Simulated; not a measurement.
**HfO2 (Fm-3m): check of PAW against all-electron LAPW in Python**

Wanted for HfO2 (Fm-3m): a check of PAW against all-electron LAPW.

All numbers are computed with an electronic-structure code through its Python package. The levels of theory stand in the script.

### Step 1. Starting point

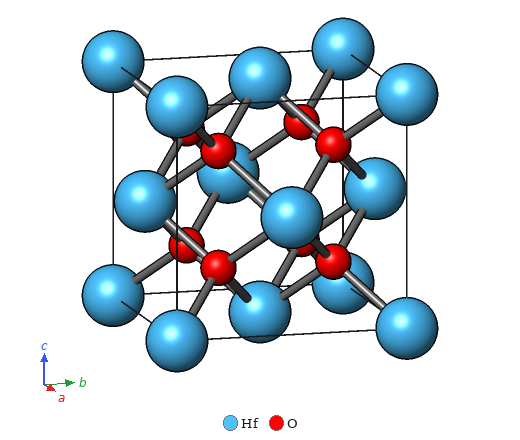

The starting structure, viewed slightly off an axis; hafnium blue, oxygen red. The cell is the conventional one. Atoms on cell faces are repeated.

The script reads hfo2.extxyz:

```xyz
3
Lattice="0.0 2.5575 2.5575 2.5575 0.0 2.5575 2.5575 2.5575 0.0" Properties=species:S:1:pos:R:3 pbc="T T T"
Hf    0.00000000    0.00000000    0.00000000
O     1.27875000    1.27875000    1.27875000
O     3.83625000    3.83625000    3.83625000
```

### Step 2. The script

Contents of paw_lapw.py:

```python
"""PAW against all-electron LAPW for HfO2."""

import dft as az
import numpy as np

OCCUPATIONS = "cold"
SMEARING_WIDTH = 0.05
FUNCTIONAL = "PBE"


def count_gap(report):
    # lowest empty less highest filled band, counting bands; zero where they overlap
    return max(report.get("gap_by_band_count_ev") or 0.0, 0.0)


def main() -> None:
    hfo2 = az.Crystal.from_extxyz("hfo2.extxyz")

    calc = (
        hfo2.calculation()
        .occupations(OCCUPATIONS, width=SMEARING_WIDTH)
        .kpoints(6)
        .functional(FUNCTIONAL)
        .stress()
        .forces()
        .band_table()
    )
    variants = {
        "PAW": calc.pseudopotentials("paw"),
        "LAPW": calc.pseudopotentials("all_electron", lapw=True),
    }
    # totals differ by the cores that each treatment holds, so compare what does not depend on them
    rows = []
    for label, variant in variants.items():
        summary = variant.run(threads=1, pin="off").report
        levels = np.array(summary["eigenvalues_ev"][0]) - summary["fermi_energy_ev"]
        print(label, "levels at the first k-point near E_F:", np.round(levels[np.abs(levels) < 5], 3))
        rows.append((label, summary["n_electrons"], np.trace(summary["stress_gpa"]) / 3, count_gap(summary)))
    print("     treatment  electrons in bands           P GPa  gap by band count eV")
    for row in rows:
        print(f"{str(row[0]):>14s}  {row[1]:18.1f}  {row[2]:14.3f}  {row[3]:20.3f}")


if __name__ == "__main__":
    main()
```

### Step 3. The run

Run with:

```sh
$ python paw_lapw.py
```

The program printed:

```text
DeckWarning: basis.ecutwfc = 420 eV, auto-derived from the records' recommended cutoffs: set by Hf (normal level)
PAW levels at the first k-point near E_F: [-2.501 -2.501 -2.501  1.927  1.927  3.682]
LAPW levels at the first k-point near E_F: [-2.497 -2.497 -2.497  1.925  1.925  3.682]
     treatment  electrons in bands           P GPa  gap by band count eV
           PAW                38.0          -2.461                 3.720
          LAPW                60.0          -2.458                 3.713
```

(Warnings from the package without file and line.)

Run time: 16 s. Hardware: 1 thread of Arm Neoverse V1, shared host; peak memory 0.5 GiB.

### Step 4. The runs side by side

From the records of these 2 runs:

| run | potentials | energy (eV/atom) | pressure (GPa) | gap on the mesh (eV) | SCF cycles | CPU time (s) |
| --- | --- | --- | --- | --- | --- | --- |
| 1 | paw | -5620.4692 | -2.46 | 3.72 | 6 | 0.94 |
| 2 | all_electron | -138117.3928 | -2.46 | 3.71 | 10 | 14 |

Totals under unlike functionals or potentials can't be compared directly.

### Step 5. What came out

```
              quantity     value
         runs compared         2
difference in pressure  0.00 GPa
     difference in gap  0.007 eV
```

In words: PAW gives -2.461 GPa and LAPW -2.458 GPa, 0.003 GPa apart. They took 0.9 and 13.8 s of processor time. Notes:
- No spin polarisation was allowed.
- The computed bands are complete only to about 5.4 eV above the Fermi level.
- In a crystal with a gap the Fermi level's place inside it depends on smearing and mesh.
- Gaps and levels are Kohn-Sham values on a finite set of k-points, without spin-orbit coupling.
- Pressure is positive in compression; the treatments may keep other shells as core, so totals and counts of electrons can differ.
